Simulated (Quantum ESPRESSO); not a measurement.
# CeH3: parallel and opposed starts, part 2 of 2

Does CeH3 prefer parallel or opposed moments, or none?

Quantum ESPRESSO 7.5; PBE with U = 6 eV on Ce f (atomic projectors); plane waves with SSSP 1.3 efficiency PBE potentials, no spin-orbit coupling.

So far, absolute magnetization (μB): step 2 (run 1 (ferro +)) 1.01.

## 3. Run 2, typed as antiferro q=(0,0,1/2) +−

This order needs a doubled cell of 8 atoms. The wavevector q is in fractions of the reciprocal vectors of the crystal's primitive cell, as the cells of these inputs are built from it; moments change sign between cells as cos(2π q·R).

File pw.in:

```
&CONTROL
  calculation = 'scf'
  prefix = 'pwscf'
  outdir = './tmp'
  pseudo_dir = './pseudo'
  disk_io = 'nowf'
/
&SYSTEM
  ibrav = 0
  celldm(1) = 8
  nat = 8
  ntyp = 3
  ecutwfc = 60
  ecutrho = 480
  nbnd = 25
  occupations = 'smearing'
  smearing = 'fd'
  degauss = 0.00734986
  nspin = 2
  starting_magnetization(1) = 0.0833
  starting_magnetization(2) = -0.0833
  starting_magnetization(3) = 0
/
&ELECTRONS
  conv_thr = 1.6d-08
  electron_maxstep = 150
  mixing_beta = 0.3
/
ATOMIC_SPECIES
Ce1   140.1160 Ce.paw.z_12.atompaw.wentzcovitch.v1.2.upf
Ce2   140.1160 Ce.paw.z_12.atompaw.wentzcovitch.v1.2.upf
H       1.0080 H.pbe-rrkjus_psl.1.0.0.UPF
CELL_PARAMETERS alat
   0.0000000000000    0.6432360213872    0.6432360213872
   0.6432360213872    0.0000000000000    0.6432360213872
   1.2864720427743    1.2864720427743    0.0000000000000
ATOMIC_POSITIONS crystal
Ce1     0.0000000000    0.0000000000    0.0000000000
Ce2     0.0000000000    0.0000000000    0.5000000000
H       0.5000000000    0.5000000000    0.2500000000
H       0.5000000000    0.5000000000    0.7500000000
H       0.7500000000    0.7500000000    0.3750000000
H       0.7500000000    0.7500000000    0.8750000000
H       0.2500000000    0.2500000000    0.1250000000
H       0.2500000000    0.2500000000    0.6250000000
K_POINTS automatic
8 8 4 0 0 0
HUBBARD {atomic}
U Ce1-4f 6.0000
U Ce2-4f 6.0000
```

The run is started by

```console
$ OMP_NUM_THREADS=1 mpirun -n 2 pw.x -nk 2 -in pw.in > pw.out
```

Output:

```text
[banner, memory and clock lines left out]
Program PWSCF v.7.5 starts

     file Ce.paw.z_12.atompaw.wentzcovitch.v1.2.upf: wavefunction(s)  6S 0P 5D 0D 4F 0F renormalized
     file Ce.paw.z_12.atompaw.wentzcovitch.v1.2.upf: wavefunction(s)  6S 0P 5D 0D 4F 0F renormalized
     Message from routine setup:
     using ibrav=0 with symmetry is DISCOURAGED, use correct ibrav instead

     bravais-lattice index     =            0
     lattice parameter (alat)  =       8.0000  a.u.
     unit-cell volume          =     545.0559 (a.u.)^3
     number of atoms/cell      =            8
     number of atomic types    =            3
     number of electrons       =        30.00
     number of Kohn-Sham states=           25
     kinetic-energy cutoff     =      60.0000  Ry
     charge density cutoff     =     480.0000  Ry
     scf convergence threshold =      1.6E-08
     mixing beta               =       0.3000
     number of iterations used =            8  plain     mixing
     Exchange-correlation= PBE
                           (   1   4   3   4   0   0   0)
     Hubbard projectors: atomic
     Hubbard parameters of DFT+U (Dudarev formulation) in eV:
     U(Ce1-4f) =  6.0000
     U(Ce2-4f) =  6.0000

     Internal variables: lda_plus_u =T, lda_plus_u_kind = 0

     Internal variables: orbital_resolved =F, hub_pot_fix =F, apply_U = F

     celldm(1)=   8.000000  celldm(2)=   0.000000  celldm(3)=   0.000000
     celldm(4)=   0.000000  celldm(5)=   0.000000  celldm(6)=   0.000000

     crystal axes: (cart. coord. in units of alat)
               a(1) = (   0.000000   0.643236   0.643236 )
               a(2) = (   0.643236   0.000000   0.643236 )
               a(3) = (   1.286472   1.286472   0.000000 )

     reciprocal axes: (cart. coord. in units 2 pi/alat)
               b(1) = ( -0.777320  0.777320  0.777320 )
               b(2) = (  0.777320 -0.777320  0.777320 )
               b(3) = (  0.388660  0.388660 -0.388660 )

     PseudoPot. # 1 for Ce read from file:
     Ce.paw.z_12.atompaw.wentzcovitch.v1.2.upf
     Pseudo is Projector augmented-wave + core cor, Zval = 12.0

     PseudoPot. # 2 for Ce read from file:
     Ce.paw.z_12.atompaw.wentzcovitch.v1.2.upf
     Pseudo is Projector augmented-wave + core cor, Zval = 12.0

     PseudoPot. # 3 for H  read from file:
     H.pbe-rrkjus_psl.1.0.0.UPF
     Pseudo is Ultrasoft, Zval =  1.0

     atomic species   valence    mass     pseudopotential
     Ce1              12.00   140.11600     Ce( 1.00)
     Ce2              12.00   140.11600     Ce( 1.00)
     H                 1.00     1.00800     H ( 1.00)

     Starting magnetic structure
     atomic species   magnetization
     Ce1             0.083
     Ce2            -0.083
     H               0.000

     12 Sym. Ops., with inversion, found

   Cartesian axes

     site n.     atom                  positions (alat units)
         1        Ce1    tau(   1) = (   0.0000000   0.0000000   0.0000000  )
         2        Ce2    tau(   2) = (   0.6432360   0.6432360   0.0000000  )
         3        H      tau(   3) = (   0.6432360   0.6432360   0.6432360  )
         4        H      tau(   4) = (   1.2864720   1.2864720   0.6432360  )
         5        H      tau(   5) = (   0.9648540   0.9648540   0.9648540  )
         6        H      tau(   6) = (   1.6080901   1.6080901   0.9648540  )
         7        H      tau(   7) = (   0.3216180   0.3216180   0.3216180  )
         8        H      tau(   8) = (   0.9648540   0.9648540   0.3216180  )

     number of k points=    35  Fermi-Dirac smearing, width (Ry)=  0.0073
                       cart. coord. in units 2pi/alat
        k(    1) = (   0.0000000   0.0000000   0.0000000), wk =   0.0039062
        k(    2) = (   0.0971650   0.0971650  -0.0971650), wk =   0.0078125
        k(    3) = (  -0.1943299  -0.1943299   0.1943299), wk =   0.0039062
        k(    4) = (   0.0971650  -0.0971650   0.0971650), wk =   0.0234375
        k(    5) = (   0.1943299   0.0000000  -0.0000000), wk =   0.0234375
        [... 30 further k-points ...]

     Dense  grid:    96791 G-vectors     FFT dimensions: (  54,  54, 108)

     Smooth grid:    34031 G-vectors     FFT dimensions: (  36,  36,  72)

     Generating pointlists ...
     new r_m :   0.2298 (alat units)  1.8383 (a.u.) for type    1
     new r_m :   0.2298 (alat units)  1.8383 (a.u.) for type    2
     new r_m :   0.2298 (alat units)  1.8383 (a.u.) for type    3

     Initial potential from superposition of free atoms

     starting charge      29.9860, renormalised to      30.0000

     STARTING HUBBARD OCCUPATIONS:

     =================== HUBBARD OCCUPATIONS ===================
     ------------------------ ATOM    1 ------------------------
     Tr[ns(  1)] (up, down, total) =   1.00000  0.00000  1.00000
     Atomic magnetic moment for atom   1 =   1.00000
     [... lines left out ...]
     ------------------------ ATOM    2 ------------------------
     Tr[ns(  2)] (up, down, total) =   0.00000  1.00000  1.00000
     Atomic magnetic moment for atom   2 =  -1.00000
     [... lines left out ...]
     Number of occupied Hubbard levels =    2.0000

     Atomic wfc used for Hubbard projectors are NOT orthogonalized

     Starting wfcs are   70 randomized atomic wfcs
     Checking if some PAW data can be deallocated...

     Self-consistent Calculation

     iteration #  1     ecut=    60.00 Ry     beta= 0.30
     Davidson diagonalization with overlap
     ethr =  1.00E-02,  avg # of iterations =  3.0

     =================== HUBBARD OCCUPATIONS ===================
     ------------------------ ATOM    1 ------------------------
     Tr[ns(  1)] (up, down, total) =   1.50604  0.07878  1.58481
     Atomic magnetic moment for atom   1 =   1.42726
     [... lines left out ...]
     ------------------------ ATOM    2 ------------------------
     Tr[ns(  2)] (up, down, total) =   0.07579  0.13999  0.21578
     Atomic magnetic moment for atom   2 =  -0.06420
     [... lines left out ...]
     Number of occupied Hubbard levels =    1.8006

     total energy              =    -963.11671589 Ry
     estimated scf accuracy    <       1.14771856 Ry

     total magnetization       =     1.33 Bohr mag/cell
     absolute magnetization    =     1.72 Bohr mag/cell

     iteration #  2     ecut=    60.00 Ry     beta= 0.30
     Davidson diagonalization with overlap
     ethr =  3.83E-03,  avg # of iterations =  6.3

     total energy              =    -964.42041255 Ry
     estimated scf accuracy    <       4.40986523 Ry

     total magnetization       =    -2.34 Bohr mag/cell
     absolute magnetization    =     2.91 Bohr mag/cell

     [... further iterations left out ...]

     iteration # 61     ecut=    60.00 Ry     beta= 0.30
     Davidson diagonalization with overlap
     ethr =  1.86E-09,  avg # of iterations =  7.3

     negative rho (up, down):  4.550E-03 4.878E-03

     total energy              =    -971.10824294 Ry
     estimated scf accuracy    <       0.00000007 Ry

     total magnetization       =     0.06 Bohr mag/cell
     absolute magnetization    =     2.20 Bohr mag/cell

     iteration # 62     ecut=    60.00 Ry     beta= 0.30
     Davidson diagonalization with overlap
     ethr =  2.31E-10,  avg # of iterations =  7.6

     negative rho (up, down):  4.549E-03 4.880E-03

     Magnetic moment per site  (integrated on atomic sphere of radius R)
     atom   1 (R=0.230)  charge=  7.2643  magn=  0.9937
     atom   2 (R=0.230)  charge=  7.2367  magn= -0.9256
     atom   3 (R=0.230)  charge=  1.2402  magn= -0.0121
     atom   4 (R=0.230)  charge=  1.2402  magn= -0.0121
     atom   5 (R=0.230)  charge=  1.4597  magn= -0.0021
     atom   6 (R=0.230)  charge=  1.4586  magn= -0.0061
     atom   7 (R=0.230)  charge=  1.4586  magn= -0.0061
     atom   8 (R=0.230)  charge=  1.4597  magn= -0.0021

     End of self-consistent calculation

     =================== HUBBARD OCCUPATIONS ===================
     ------------------------ ATOM    1 ------------------------
     Tr[ns(  1)] (up, down, total) =   1.18388  0.07761  1.26148
     Atomic magnetic moment for atom   1 =   1.10627
     [... lines left out ...]
     ------------------------ ATOM    2 ------------------------
     Tr[ns(  2)] (up, down, total) =   0.08175  1.06213  1.14388
     Atomic magnetic moment for atom   2 =  -0.98038
     [... lines left out ...]
     Number of occupied Hubbard levels =    2.4054

     [... lines left out ...]
     the Fermi energy is    11.4025 ev

!    total energy              =    -971.10824427 Ry
     estimated scf accuracy    <       0.00000001 Ry
     smearing contrib. (-TS)   =      -0.00907092 Ry
     internal energy E=F+TS    =    -971.09917335 Ry

     The total energy is F=E-TS. E is the sum of the following terms:
     one-electron contribution =      -5.38226564 Ry
     hartree contribution      =      20.45665102 Ry
     xc contribution           =     -31.97754070 Ry
     ewald contribution        =    -144.58309734 Ry
     Hubbard energy            =       0.17084061 Ry
     one-center paw contrib.   =    -809.78376130 Ry

     total magnetization       =     0.06 Bohr mag/cell
     absolute magnetization    =     2.20 Bohr mag/cell

     convergence has been achieved in  62 iterations
```

Elapsed: 15 min, on 2 MPI ranks of Arm Neoverse V1, shared host; peak memory 1.3 GiB; 31 min of CPU time.

Spin moment in the atom's sphere by atom:

```tsv
atom	spin moment in the atom's sphere (μB)
Ce1	0.994
Ce2	-0.926
H3	-0.012
H4	-0.012
H5	-0.002
H6	-0.006
H7	-0.006
H8	-0.002
```

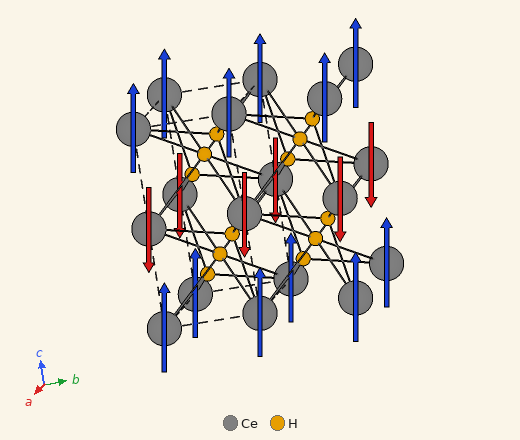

Spin moment in the atom's sphere as arrows, the longest 0.994 μB. Up and down stand for the sign. Arrows give size and sign along the axis of quantisation, drawn up and down the page. The two directions have two colours. 1×2×1 cells are drawn. Some periodic images of atoms are drawn too.

Read from the output:

| Quantity | Value |
| --- | --- |
| smearing term TS | 0.1234 eV |
| magnetization | 0.063 μB |
| absolute magnetization | 2.2 μB |
| final state | antiferromagnetic |

## 4. Run 3 (antiferro q=(0,1/2,1/2) +−)

The cell is doubled to 8 atoms to hold this order.

File pw.in:

```
&CONTROL
  calculation = 'scf'
  prefix = 'pwscf'
  outdir = './tmp'
  pseudo_dir = './pseudo'
  disk_io = 'nowf'
/
&SYSTEM
  ibrav = 0
  celldm(1) = 8
  nat = 8
  ntyp = 3
  ecutwfc = 60
  ecutrho = 480
  nbnd = 25
  occupations = 'smearing'
  smearing = 'fd'
  degauss = 0.00734986
  nspin = 2
  starting_magnetization(1) = 0.0833
  starting_magnetization(2) = -0.0833
  starting_magnetization(3) = 0
/
&ELECTRONS
  conv_thr = 1.6d-08
  electron_maxstep = 150
  mixing_beta = 0.3
/
ATOMIC_SPECIES
Ce1   140.1160 Ce.paw.z_12.atompaw.wentzcovitch.v1.2.upf
Ce2   140.1160 Ce.paw.z_12.atompaw.wentzcovitch.v1.2.upf
H       1.0080 H.pbe-rrkjus_psl.1.0.0.UPF
CELL_PARAMETERS alat
   0.0000000000000    0.6432360213872    0.6432360213872
   1.2864720427743    0.0000000000000    1.2864720427743
   1.2864720427743    0.6432360213872    0.6432360213872
ATOMIC_POSITIONS crystal
Ce1     0.0000000000    0.0000000000    0.0000000000
Ce2     0.0000000000    0.5000000000    0.0000000000
H       0.5000000000    0.0000000000    0.5000000000
H       0.5000000000    0.5000000000    0.5000000000
H       0.7500000000    0.0000000000    0.7500000000
H       0.7500000000    0.5000000000    0.7500000000
H       0.2500000000    0.0000000000    0.2500000000
H       0.2500000000    0.5000000000    0.2500000000
K_POINTS automatic
8 4 8 0 0 0
HUBBARD {atomic}
U Ce1-4f 6.0000
U Ce2-4f 6.0000
```

Output:

```text
     [... lines left out ...]
Program PWSCF v.7.5 starts
     [... lines left out ...]
     number of atoms/cell      =            8
     [... lines left out ...]
     number of electrons       =        30.00
     number of Kohn-Sham states=           25
     kinetic-energy cutoff     =      60.0000  Ry
     charge density cutoff     =     480.0000  Ry
     scf convergence threshold =      1.6E-08
     [... lines left out ...]
     16 Sym. Ops., with inversion, found
     [... lines left out ...]
     number of k points=    39  Fermi-Dirac smearing, width (Ry)=  0.0073
     [... lines left out ...]
     iteration # 19     ecut=    60.00 Ry     beta= 0.30
     [... lines left out ...]
     Magnetic moment per site  (integrated on atomic sphere of radius R)
     atom   1 (R=0.230)  charge=  7.2376  magn=  0.9326
     atom   2 (R=0.230)  charge=  7.2376  magn=  0.9326
     atom   3 (R=0.230)  charge=  1.2458  magn= -0.0133
     atom   4 (R=0.230)  charge=  1.2458  magn= -0.0133
     atom   5 (R=0.230)  charge=  1.4600  magn= -0.0026
     atom   6 (R=0.230)  charge=  1.4600  magn= -0.0026
     atom   7 (R=0.230)  charge=  1.4600  magn= -0.0026
     atom   8 (R=0.230)  charge=  1.4600  magn= -0.0026
     [... lines left out ...]
     Tr[ns(  1)] (up, down, total) =   1.06853  0.08378  1.15230
     [... lines left out ...]
     Tr[ns(  2)] (up, down, total) =   1.06853  0.08378  1.15231
     [... lines left out ...]
     the Fermi energy is    11.6018 ev
!    total energy              =    -971.19336410 Ry
     estimated scf accuracy    <          4.7E-09 Ry
     smearing contrib. (-TS)   =      -0.00147315 Ry
     [... lines left out ...]
     total magnetization       =     2.01 Bohr mag/cell
     absolute magnetization    =     2.13 Bohr mag/cell
     convergence has been achieved in  19 iterations
```

It took 7.3 min on 2 MPI ranks; peak memory 1.3 GiB.

Spin moment in the atom's sphere by atom:

```tsv
atom	spin moment in the atom's sphere (μB)
Ce1	0.933
Ce2	0.933
H3	-0.013
H4	-0.013
H5	-0.003
H6	-0.003
H7	-0.003
H8	-0.003
```

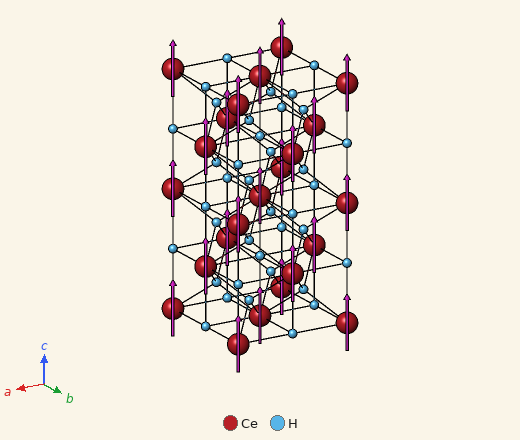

Spin moment in the atom's sphere as arrows, the longest 0.933 μB. Up and down stand for the sign. Arrows give size and sign along the axis of quantisation, drawn up and down the page. 1×1×2 conventional cells are drawn. Some periodic images of atoms are drawn too.

This step gave:

| Property | Result |
| --- | --- |
| smearing term TS | 0.02004 eV |
| magnetization | 2.011 μB |
| absolute magnetization | 2.134 μB |
| final state | ferromagnetic |

The typed signs were not kept.

## 5. Run 4 (no spin polarisation)

File pw.in:

```
&CONTROL
  calculation = 'scf'
  prefix = 'pwscf'
  outdir = './tmp'
  pseudo_dir = './pseudo'
  disk_io = 'nowf'
/
&SYSTEM
  ibrav = 0
  celldm(1) = 8
  nat = 4
  ntyp = 2
  ecutwfc = 60
  ecutrho = 480
  nbnd = 15
  occupations = 'smearing'
  smearing = 'fd'
  degauss = 0.00734986
/
&ELECTRONS
  conv_thr = 8d-09
  electron_maxstep = 150
  mixing_beta = 0.3
/
ATOMIC_SPECIES
Ce    140.1160 Ce.paw.z_12.atompaw.wentzcovitch.v1.2.upf
H       1.0080 H.pbe-rrkjus_psl.1.0.0.UPF
CELL_PARAMETERS alat
   0.0000000000000    0.6432360213872    0.6432360213872
   0.6432360213872    0.0000000000000    0.6432360213872
   0.6432360213872    0.6432360213872    0.0000000000000
ATOMIC_POSITIONS crystal
Ce      0.0000000000    0.0000000000    0.0000000000
H       0.5000000000    0.5000000000    0.5000000000
H       0.7500000000    0.7500000000    0.7500000000
H       0.2500000000    0.2500000000    0.2500000000
K_POINTS automatic
8 8 8 0 0 0
HUBBARD {atomic}
U Ce-4f 6.0000
```

Output:

```text
     [... lines left out ...]
Program PWSCF v.7.5 starts
     [... lines left out ...]
     number of atoms/cell      =            4
     [... lines left out ...]
     number of electrons       =        15.00
     number of Kohn-Sham states=           15
     kinetic-energy cutoff     =      60.0000  Ry
     charge density cutoff     =     480.0000  Ry
     scf convergence threshold =      8.0E-09
     [... lines left out ...]
     48 Sym. Ops., with inversion, found
     [... lines left out ...]
     number of k points=    29  Fermi-Dirac smearing, width (Ry)=  0.0073
     [... lines left out ...]
     iteration # 23     ecut=    60.00 Ry     beta= 0.30
     [... lines left out ...]
     Tr[ns(  1)] =   0.92489
     [... lines left out ...]
     the Fermi energy is    11.8507 ev
!    total energy              =    -485.45022132 Ry
     estimated scf accuracy    <          4.4E-09 Ry
     smearing contrib. (-TS)   =      -0.01805249 Ry
     [... lines left out ...]
     convergence has been achieved in  23 iterations
```

Run time: 55 s. Hardware: 2 MPI ranks; peak memory 0.58 GiB; 1.8 min of CPU time.

Read from the output:

* smearing term TS: 0.2456 eV
* final state: non-magnetic (no spin polarisation)

## 6. Energies of the orders

An order is kept where moments of 0.15 μB or more survive with the typed signs; meshes match where a doubled cell samples the same k points as the first cell.

Orders:

```tsv
start	final state	typed order kept	energy over the lowest (meV a seeded atom)	largest site moment (μB)	net moment (μB a cell of the first run)	mesh matched	CPU time (s)
ferro +	ferromagnetic	yes	1886	0.7406	0.9371	yes	231.5
antiferro q=(0,0,1/2) +-	antiferromagnetic	yes	579.1	0.9937	0.03159	yes	1841
antiferro q=(0,1/2,1/2) +-	ferromagnetic	no	0	0.9326	1.006	yes	870.2
no spin polarisation	non-magnetic	-	1993	0	0	yes	109.9
```

## 7. Fillings of the first corrected shells

```tsv
start	type	spin	occupation numbers
ferro +	Ce	up	0.034 0.129 0.129 0.129 0.154 0.154 0.154
ferro +	Ce	down	0.001 0.001 0.001 0.022 0.022 0.022 0.034
antiferro q=(0,0,1/2) +-	Ce1	up	0.001 0.005 0.005 0.018 0.028 0.564 0.564
antiferro q=(0,0,1/2) +-	Ce1	down	0.001 0.001 0.001 0.016 0.016 0.016 0.027
antiferro q=(0,0,1/2) +-	Ce2	up	0.001 0.001 0.001 0.017 0.017 0.017 0.027
antiferro q=(0,0,1/2) +-	Ce2	down	0.001 0.001 0.001 0.020 0.020 0.025 0.995
antiferro q=(0,1/2,1/2) +-	Ce1	up	0.001 0.001 0.001 0.020 0.020 0.030 0.996
antiferro q=(0,1/2,1/2) +-	Ce1	down	0.001 0.001 0.001 0.015 0.019 0.019 0.028
antiferro q=(0,1/2,1/2) +-	Ce2	up	0.001 0.001 0.001 0.020 0.020 0.030 0.996
antiferro q=(0,1/2,1/2) +-	Ce2	down	0.001 0.001 0.001 0.015 0.019 0.019 0.028
```

## 8. Results

```
moments, largest by run                         : 0.741, 0.994, 0.933, 0 μB
spread of the energies of the runs with moments : 1886 meV a seeded atom
```

Under a U these runs seem to end in unlike orbital states: the fillings of their corrected shells differ, or their energies lie too far apart for exchange alone. The differences are then no exchange energies, and the ranking says little of the magnetic order. Seeding all runs from one set of occupation matrices is the usual remedy. Open 4f shells have many stationary orbital fillings, so the state need not be the lowest, and spin-only moments miss the orbital part. Energies are free energies at an electronic temperature of 1160 K, which lowers moments and differences where the moments are itinerant.

[Logs and program files are shortened in this print: banners, set-up blocks, solver, clock and traceback lines can be left out without a mark of their own.]

[Logs are printed without paths, hosts, clocks, repeated set-up lines and the standing remarks that a program may print on its own settings, such as how far it seeks lower states.]

[Hosts, paths, dates, database ids (printed as entryN), source tags and the programs' standing remarks are cut or masked in the printed files.]

[Where a cell is said to come from a database of computed structures, the database is the Materials Project.]
